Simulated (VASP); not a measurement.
## Shielding tensors and field gradients of CaF2 (Fluorite)

Aim: NMR shielding tensors and field gradients of CaF2 (Fluorite). The cell is of the fluorite type, one of the forms listed for this formula. The start is a cell from a database of measured crystal structures.

Method: PBE; plane waves and PAW (Ca_sv, F), in the first sound run; inputs show where later runs differ, in VASP 6.6.1.

**1. The starting structure**

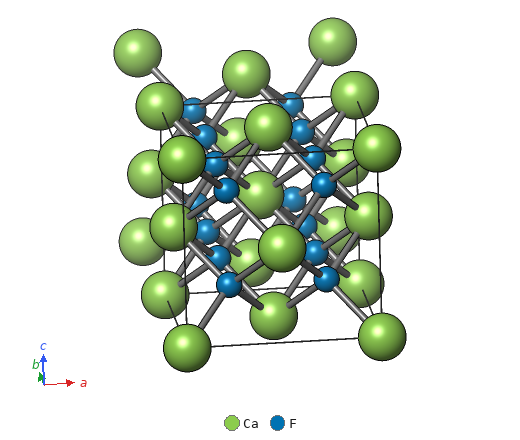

Start, viewed slightly off an axis; calcium green, fluorine blue. 1×2×1 cells are drawn. This picture shows the conventional cell, with its axes. Some periodic images of atoms are drawn too.

As a file:

```
Ca F
1.0
     0.00000    2.73100    2.73100
     2.73100    0.00000    2.73100
     2.73100    2.73100    0.00000
Ca F
1 2
Direct
  0.00000 0.00000 0.00000
  0.75000 0.75000 0.75000
  0.25000 0.25000 0.25000
```

**2. Ground state**

Linear response needs an insulator, so the gap is checked first.

Input file INCAR:

```
SYSTEM = CaF2
PREC = Accurate
ENCUT = 520
EDIFF = 1E-07
NELM = 100
ISMEAR = 0
SIGMA = 0.01
LREAL = .FALSE.
ALGO = Normal
GGA = PE
NBANDS = 18
LORBIT = 11
LWAVE = .FALSE.
LCHARG = .FALSE.
KPAR = 2
```

Input file POSCAR:

```
CaF2
1.0
    0.0000000000      2.7310000000      2.7310000000
    2.7310000000      0.0000000000      2.7310000000
    2.7310000000      2.7310000000      0.0000000000
Ca F
1 2
Direct
    0.0000000000      0.0000000000      0.0000000000
    0.7500000000      0.7500000000      0.7500000000
    0.2500000000      0.2500000000      0.2500000000
```

Input file KPOINTS:

```
Automatic mesh
0
Gamma
6 6 6
0 0 0
```

PAW data sets: Ca_sv and F (PBE family, release 64).

On the command line:

```bash
> mpirun -np 2 vasp_std
```

What it wrote:

```text
[banner, memory and clock lines left out]
running    2 mpi-ranks, on    1 nodes
 distrk:  each k-point on    1 cores,    2 groups
 distr:  one band on    1 cores,    1 groups

 POSCAR found type information on POSCAR CaF
 POSCAR found :  2 types and       3 ions
 LDA part: xc-table for (Slater+PW92), standard interpolation
 POSCAR, INCAR and KPOINTS ok, starting setup
 FFT: planning ... GRIDC
 FFT: planning ... GRID_SOFT
 FFT: planning ... GRID
 WAVECAR not read
 entering main loop
       N       E                     dE             d eps       ncg     rms          rms(c)
DAV:   1     0.221803229434E+03    0.22180E+03   -0.13833E+04   576   0.136E+03
DAV:   2    -0.764673669467E+01   -0.22945E+03   -0.22563E+03   742   0.361E+02
DAV:   3    -0.182629292744E+02   -0.10616E+02   -0.10596E+02   626   0.832E+01
DAV:   4    -0.186289433098E+02   -0.36601E+00   -0.36576E+00   912   0.125E+01
DAV:   5    -0.186328457942E+02   -0.39025E-02   -0.39024E-02   648   0.139E+00    0.802E+00
DAV:   6    -0.173035242404E+02    0.13293E+01   -0.60593E+00   608   0.170E+01    0.305E+00
DAV:   7    -0.173055666507E+02   -0.20424E-02   -0.14981E-01   696   0.358E+00    0.170E+00
DAV:   8    -0.173245987905E+02   -0.19032E-01   -0.39238E-02   672   0.215E+00    0.185E-01
DAV:   9    -0.173280181265E+02   -0.34193E-02   -0.77628E-03   706   0.640E-01    0.136E-01
DAV:  10    -0.173287440520E+02   -0.72593E-03   -0.14715E-03   660   0.303E-01    0.171E-02
DAV:  11    -0.173287671703E+02   -0.23118E-04   -0.62067E-05   716   0.660E-02    0.118E-02
DAV:  12    -0.173287719623E+02   -0.47920E-05   -0.16178E-05   746   0.385E-02    0.382E-03
DAV:  13    -0.173287717805E+02    0.18178E-06   -0.40250E-06   702   0.174E-02    0.453E-03
DAV:  14    -0.173287716001E+02    0.18038E-06   -0.19226E-06   592   0.964E-03    0.419E-04
DAV:  15    -0.173287716220E+02   -0.21883E-07   -0.22849E-08   482   0.165E-03
   1 F= -.17328772E+02 E0= -.17328772E+02  d E =-.244234E-17
```

It took 16 s on 2 MPI ranks of AMD EPYC 7R43, shared host; peak memory 0.27 GiB.

The logs omit lines about the potential files and the build; timing stands in the text.

OUTCAR, selected parts (step 2):

```text
ion  position               nearest neighbor table
   1  0.000  0.000  0.000-   2 2.37   2 2.37   2 2.37   2 2.37   3 2.37   3 2.37   3 2.37   3 2.37

  LATTYP: Found a face centered cubic cell.
 ALAT       =     5.4620000000

 Subroutine GETGRP returns: Found 48 space group operations
 (whereof 48 operations were pure point group operations)

The static configuration has the point symmetry O_h .

 Found     16 irreducible k-points:

   k-points           NKPTS =     16   k-points in BZ     NKDIM =     16   number of bands    NBANDS=     18

   dimension x,y,z NGX =    30 NGY =   30 NGZ =   30
   dimension x,y,z NGXF=    60 NGYF=   60 NGZF=   60

   ENCUT  =  520.0 eV  38.22 Ry    6.18 a.u.   7.18  7.18  7.18*2*pi/ulx,y,z

   NELECT =      24.0000    total number of electrons

 k-points in reciprocal lattice and weights: Automatic mesh
   0.00000000  0.00000000  0.00000000       0.005
   0.16666667  0.00000000  0.00000000       0.037
   0.33333333  0.00000000  0.00000000       0.037
   0.50000000  0.00000000  0.00000000       0.019
   0.16666667  0.16666667  0.00000000       0.028
   0.33333333  0.16666667  0.00000000       0.111
   0.50000000  0.16666667  0.00000000       0.111
  -0.33333333  0.16666667  0.00000000       0.111
  -0.16666667  0.16666667  0.00000000       0.056
[...]
-0.33333333  0.33333333  0.16666667       0.111
  -0.33333333  0.50000000  0.16666667       0.056

 average (electrostatic) potential at core
       1 -45.8274       2 -76.8392       3 -76.8392

 E-fermi :  -0.9119

 k-point     1 :       0.0000    0.0000    0.0000
  band No.  band energies     occupation
    ...
      8      -3.0773      2.00000
      9      -3.0773      2.00000
     10      -1.2239      2.00000
     11      -1.2239      2.00000
     12      -1.2239      2.00000
     13       6.3101      0.00000
     14       8.1962      0.00000
     15       8.1962      0.00000
     16      10.2585      0.00000
     17      10.2585      0.00000
    ...

 k-point     2 :       0.1667    0.0000    0.0000
  band No.  band energies     occupation
    ...
      8      -2.9555      2.00000
      9      -2.8605      2.00000
     10      -1.5231      2.00000
     11      -1.3468      2.00000
     12      -1.3468      2.00000
     13       6.9841      0.00000
     14       8.2518      0.00000
     15       8.2518      0.00000
     16      10.0200      0.00000
     17      10.1904      0.00000
    ...

 k-point     3 :       0.3333    0.0000    0.0000
  band No.  band energies     occupation
    ...
      8      -2.6713      2.00000
      9      -2.4411      2.00000
     10      -2.0142      2.00000
     11      -1.6220      2.00000
     12      -1.6220      2.00000
     13       8.1937      0.00000
     14       8.3602      0.00000
     15       8.3602      0.00000
     16       9.8267      0.00000
     17      10.0545      0.00000
    ...

  Total        0.6279211      0.6279211      0.6279211      0.0000000      0.0000000     -0.0000000
  in kB       24.6956554     24.6956554     24.6956554      0.0000000      0.0000000     -0.0000000
  external PRESSURE =      24.6956554 kB  Pullay stress =       0.0000000 kB

  energy-cutoff  :      520.00
  volume of cell :       40.74
      direct lattice vectors                 reciprocal lattice vectors
     0.000000000  2.731000000  2.731000000    -0.183083120  0.183083120  0.183083120
     2.731000000  0.000000000  2.731000000     0.183083120 -0.183083120  0.183083120
     2.731000000  2.731000000  0.000000000     0.183083120  0.183083120 -0.183083120

 POSITION                                       TOTAL-FORCE (eV/Angst)
 -----------------------------------------------------------------------------------
      0.00000      0.00000      0.00000         0.000000      0.000000      0.000000
      4.09650      4.09650      4.09650         0.000000      0.000000      0.000000
      1.36550      1.36550      1.36550        -0.000000     -0.000000     -0.000000
 -----------------------------------------------------------------------------------
    total drift:                                0.000000     -0.000000      0.000000

  FREE ENERGIE OF THE ION-ELECTRON SYSTEM (eV)
  ---------------------------------------------------
  free  energy   TOTEN  =       -17.3287716220 eV

  energy  without entropy=      -17.3287716220  energy(sigma->0) =      -17.32877162

 total charge
# of ion       s       p       d       tot
------------------------------------------
    1        2.021   5.870   0.216   8.107
    2        1.734   4.391   0.000   6.124
    3        1.734   4.391   0.000   6.124
--------------------------------------------------
tot          5.488  14.652   0.216  20.356

[... 3 further parts left out ...]
```

The gap is read on the k-mesh alone, so it is an upper bound where the band edges lie off the mesh.

Numbers from this step:

```yaml
free_energy_toten: -17.33 eV
fermi_energy: -0.9119 eV
pressure: 2.470 GPa
gap_on_the_k_mesh: 7.278 eV
least_direct_gap_on_the_k_mesh: 7.534 eV
```

The cell has a gap of 7.28 eV on this mesh and a pressure of +2.5 GPa, which holds the misfit of the given cell and coordinates with this functional, and any error of cutoff, mesh and data sets.

(Part 1 of 3 ends here.)

[Lines on the potential files, build, host, timing and source positions are cut from VASP's logs without a mark.]

[Logs are printed without paths, hosts, clocks, repeated set-up lines and the standing remarks that a program may print on its own settings, such as how far it seeks lower states.]

[Hosts, paths, dates, database ids (printed as entryN), source tags and the programs' standing remarks are cut or masked in the printed files.]
